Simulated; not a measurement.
# Single-point calculation of CaHg3

System: CaHg3 (P-6m2, 4 atoms in the cell).
Method: DFT PBE, scalar-relativistic, plane waves, PAW, no spin polarisation.

The structure was made by swapping elements on the sites of another compound; it need not be a known phase. It belongs to a series of runs on one base structure; here: Mg replaced by Hg, lengths x 0.973, a random strain and shift of atoms within the space group. Figures and captions count atoms from 1; the log counts them from 0 in places.

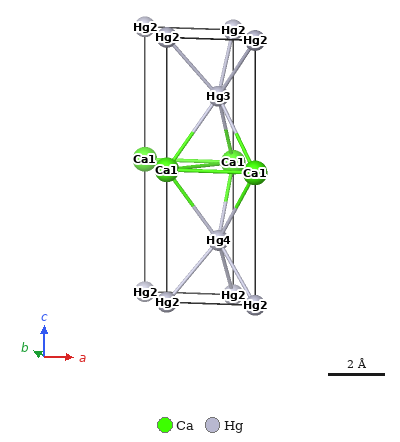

The structure (ball-and-stick view of the cell of the calculation, seen slightly off an axis; atoms are numbered from 1 in the order of the input).

Key numbers:

| quantity | value |
| --- | --- |
| outcome | converged |
| space group (tolerance 0.01 Å) | P-6m2 (187) |
| electrons treated | 70 |
| free energy | −43256.9692 eV |
| Fermi energy | 15.044 eV |
| gap on the k-point mesh | none (metallic) |
| pressure | 11.67 GPa |
| largest force (length of the vector) | 1.164 eV/Å |
| hardware | 1 thread of an x86-64 CPU, shared host |
| wall time | 7.1 s |
| peak memory | 0.34 GiB |

Spin–orbit coupling is left out, which matters for Hg. The cell is under a pressure of 11.7 GPa at this level, so it is not at its equilibrium volume.

The input:
```yaml
crystal:
  lattice:
    - [3.2878861082, 0.0, 0.0]
    - [-1.6439430541, 2.8473928944, 0.0]
    - [0.0, 0.0, 9.5411045665]
  atoms:
    - { symbol: Ca, position: [0.0, 0.0, 0.5] }
    - { symbol: Hg, position: [0.0, 0.0, 0.0] }
    - { symbol: Hg, position: [0.66666667, 0.33333333, 0.772346488] }
    - { symbol: Hg, position: [0.66666667, 0.33333333, 0.227653512] }
basis:
  ecutwfc: 420
kpoints:
  mp_grid: { grid: [6, 6, 2] }
hamiltonian:
  xc: pbe
scf:
  occupations: { method: gaussian, width: 0.1 }
output:
  forces: true
  stress: true
  eigenvalues: true
```

Run as:
```bash
dft run input.yaml --threads 1 --pin off --max-ram 1331MiB --backend cpu --events-out ev --progress --plain --runs-dir out
```

Output:
```
Engine: dft, x86_64-unknown-linux-gnu
Pseudopotentials: kind: paw
Pseudopotential: Ca, paw, valence charge 10, recommended cutoff 420 eV (normal), Ca.paw
Pseudopotential: Hg, paw, valence charge 20, recommended cutoff 420 eV (normal), Hg.paw
Functional definition: PBE
  parameter kappa = 0.804
  parameter beta = 0.06672455060314922
  exchange = pbe_x(kappa = kappa, mu = beta*pi^2/3)
  correlation = pbe_c(beta = beta)
Crystal: 4 atoms, lattice volume = 89.323 Å³
Basis set: ecut = 420 eV, 1783 PW (Γ), exchange–correlation on 48×48×128 points (8 copies of the dense FFT grid, shifted against one another)
Bands: 42, of which v1, the nominal top of the filled ones, is band 35 counted from 1 (34 counted from 0)
Symmetry: 12 space group operations
Space group: P-6m2 (ITA 187), of the structure as read, at distance tolerance 4.5e-5 Å
k-points: 14 of 72 (time reversal used)
Non-local potential: Ca, projectors of the file, l = 0: 3, l = 1: 2, l = 2: 2
Non-local potential: Hg, projectors of the file, l = 0: 3, l = 1: 2, l = 2: 2, l = 3: 1
PAW form: soft (Blöchl's): semilocal exchange-correlation on the pseudo side does not see the compensation charge
PAW one-centre angular grid: Ca, 110 points (default); XC on 64 Gauss nodes
PAW one-centre angular grid: Hg, 590 points (default); XC on 64 Gauss nodes
Initial density: superposition of atomic densities (neutral atoms: chi_scale 0, normalization atom), corrected by the library's trained network
Initial wavefunctions: pseudopotential atomic-orbital guess
Functional: x = pbe(κ = 0.804, μ = 0.2195149727645171), c = pbe(β = 0.06672455060314922)
SCF iter   1: F=—  HF=-43256.977677 eV  |F-HF|=—  |Δ(HF+E_count)|=         —  Δρ=3.88e-3  dr2=1.50e-1  ethr=1.77e-3  ⟨swp⟩=9.1  Hψ=2494  notcnv=0
preconditioner: auto → Kerker (q_TF=auto, 2.620 Å⁻¹)  [metal: Δε(μ)=0.103 eV  Ē_g=11.687 eV  σ=0.100 eV  W_gap=0.49  n_scr=36 (ndim 8)  ℏωp=26.1 eV  f_vac=0.000  D(μ)=2.97/eV (n_scr^D=24)]
SCF iter   2: F=—  HF=-43256.973729 eV  |F-HF|=—  |Δ(HF+E_count)|=   3.95e-3  Δρ=2.15e-3  dr2=3.95e-2  ethr=2.15e-4  ⟨swp⟩=1.0  Hψ=700  notcnv=0  defer=1
SCF iter   3: F=—  HF=-43256.969862 eV  |F-HF|=—  |Δ(HF+E_count)|=   3.87e-3  Δρ=8.33e-4  dr2=6.29e-3  ethr=5.64e-5  ⟨swp⟩=1.4  Hψ=575  notcnv=0  defer=1
SCF iter   4: F=—  HF=-43256.969199 eV  |F-HF|=—  |Δ(HF+E_count)|=   6.64e-4  Δρ=2.61e-4  dr2=1.11e-4  ethr=8.99e-6  ⟨swp⟩=2.0  Hψ=597  notcnv=0  defer=1
SCF iter   5: F=—  HF=-43256.969208 eV  |F-HF|=—  |Δ(HF+E_count)|=   9.80e-6  Δρ=8.12e-5  dr2=1.34e-5  ethr=1.59e-7  ⟨swp⟩=2.1  Hψ=815  notcnv=0  defer=1
SCF iter   6: F=—  HF=-43256.969198 eV  |F-HF|=—  |Δ(HF+E_count)|=   1.09e-5  Δρ=2.15e-5  dr2=9.06e-7  ethr=1.91e-8  ⟨swp⟩=1.9  Hψ=604  notcnv=0  defer=1
SCF iter   7: F=—  HF=-43256.969197 eV  |F-HF|=—  |Δ(HF+E_count)|=   6.76e-8  Δρ=8.27e-6  dr2=1.29e-7  ethr=1.43e-10  ⟨swp⟩=9.5  Hψ=2388  notcnv=0
SCF iter   8: F=-43256.969197 eV  HF=-43256.969197 eV  |F-HF|=3.41e-9  |Δ(HF+E_count)|=   2.31e-9  Δρ=2.67e-6  dr2=8.25e-9  ethr=1.43e-10  ⟨swp⟩=3.6  Hψ=1703  notcnv=0
SCF 1 converged in 8 iterations: F = -43256.969197 eV  dr2 = 8.25e-9
  greatest PAW one-centre occupation: 1.000 electrons in one spin orbital (limit 2), on the Hg atom at site 3 (counted from 0), in its partial waves of l = 0
```

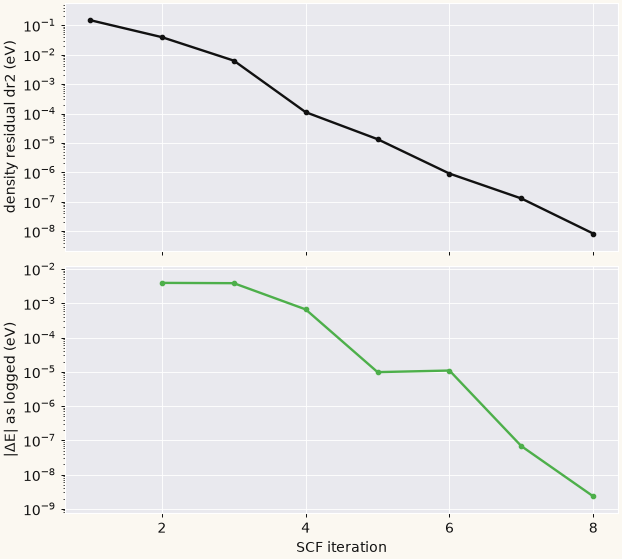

Convergence of the self-consistent field: density residual dr2 and size of the energy change against the SCF iteration. The residual falls at every step.

```
SCF converged after 8 iterations
Free energy (F): -43256.969197 eV
Harris-Foulkes:  -43256.969197 eV  (|F-HF|=3.41e-9)
Internal energy: -43256.948317 eV  (E = F + TS)
E sigma→0 (E₀):  -43256.958757 eV
Entropy (-TS):   -0.020881 eV (-5.220 meV/atom)
Fermi energy:    15.043587 eV
--- Per-component energies (eV) ---
  E_band       = -1251.781660
  E_kinetic    = 2098.330730
  E_local      = -10042.889991  (includes V_loc(G=0)·N_el)
  E_nonlocal   = 277.847433
  E_hartree    = 4384.066667
  E_xc         = -803.730257
  E_vxc        = -965.240313  (∫ρ·V_xc dr)
  E_paw        = -30690.550347  (= ΣΔE_a)
  E_vpaw       = -1387.967668  (= ΣTr[D̂ρ^β])
  E_aug_tail   = 0.002793  (compensation charges beyond the density's cutoff)
  E_ewald      = -8480.025343
  E_smearing   = -0.020881  (= −TS)
  E_closure    = -0.000000  (closes the sum)
  Σ components = -43256.969197   (vs F -43256.969197, Δ=0.00e0)
--- Forces (eV/Å), atoms counted from 1 ---
  atom   1  Ca    -0.00000000     0.00000000     0.00000000
  atom   2  Hg    -0.00000000     0.00000000     0.00000000
  atom   3  Hg     0.00000000     0.00000000    -1.16420702
  atom   4  Hg     0.00000000    -0.00000000     1.16420702
  max |Σ_I F_I| component: 1.54e-16 eV/Å
--- Stress (GPa, compression-positive) ---
       13.627981       0.000000       0.000000
        0.000000      13.627981       0.000000
        0.000000       0.000000       7.767477
  P = ⅓ Tr σ = 11.6745 GPa (116.745 kbar)
--- Band table (eV; the first three rows and the last of 14) ---
  k-point 0: bands = ["-100.2965", "-100.2963", "-100.2667", "-48.8083", "-48.7565", "-48.7177", "-48.7149", "-48.7149", "-48.7103", "-48.7103", "-48.6732", "-48.6732", "-26.3618", "-7.3664", "-7.1543", "-7.1543", "5.1970", "6.3176", "6.6810", "7.0951", "7.0951", "7.2179", "7.2179", "7.6353", "7.6353", "7.8668", "7.8772", "7.8772", "8.1032", "8.5193", "8.5193", "8.8494", "8.8494", "9.8897", "14.3476", "14.5689", "17.8869", "17.8869", "19.4233", "19.7087", "19.7087", "24.7402"]
  k-point 1: bands = ["-100.2965", "-100.2963", "-100.2667", "-48.8083", "-48.7565", "-48.7177", "-48.7149", "-48.7149", "-48.7103", "-48.7103", "-48.6732", "-48.6732", "-26.3618", "-7.3664", "-7.1543", "-7.1543", "5.2674", "6.3241", "6.5994", "7.0942", "7.0942", "7.2164", "7.2164", "7.6338", "7.6338", "7.7323", "7.8850", "7.8850", "7.9071", "8.5181", "8.5181", "8.8462", "8.8462", "11.2047", "12.0757", "15.8782", "17.8888", "17.8888", "19.7107", "19.7107", "20.3124", "22.5050"]
  k-point 2: bands = ["-100.2963", "-100.2962", "-100.2666", "-48.8041", "-48.7591", "-48.7287", "-48.7189", "-48.7170", "-48.7117", "-48.7076", "-48.6763", "-48.6738", "-26.3409", "-7.3403", "-7.3060", "-7.1876", "5.7088", "6.5119", "6.8332", "7.1099", "7.1276", "7.1324", "7.3977", "7.5146", "7.7240", "7.8447", "7.9316", "7.9847", "7.9937", "8.3661", "8.5222", "8.9082", "9.1086", "10.7022", "14.9995", "15.0841", "17.2195", "18.4166", "19.3702", "19.4425", "19.4910", "22.1966"]
  k-point 13: bands = ["-100.2957", "-100.2957", "-100.2664", "-48.7844", "-48.7676", "-48.7541", "-48.7340", "-48.7249", "-48.7247", "-48.7077", "-48.6829", "-48.6789", "-26.2667", "-7.5635", "-7.5589", "-7.2485", "6.4301", "6.5334", "6.8223", "6.9187", "7.2716", "7.4793", "7.5851", "7.6834", "7.7255", "7.8228", "8.2830", "8.3702", "8.5806", "8.7569", "8.7765", "12.5795", "13.3288", "13.4404", "14.8165", "15.5254", "15.6060", "15.7249", "16.9815", "17.6058", "18.2563", "19.2270"]
```

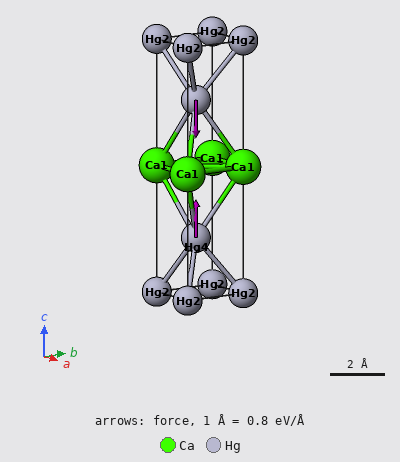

Forces on the atoms as pink arrows (ball-and-stick view of the cell of the calculation, seen slightly off an axis; atoms are numbered from 1 in the order of the input). The largest act on Hg3, Hg4 (1.16 eV/Å). The geometry is not a stationary point of this energy.

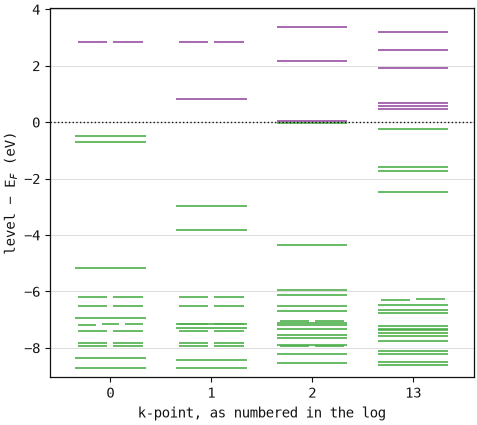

Kohn–Sham levels near the Fermi level (dotted) at the few k-points that the log prints; levels within 0.02 eV of each other stand side by side. The system is metallic on the full mesh.
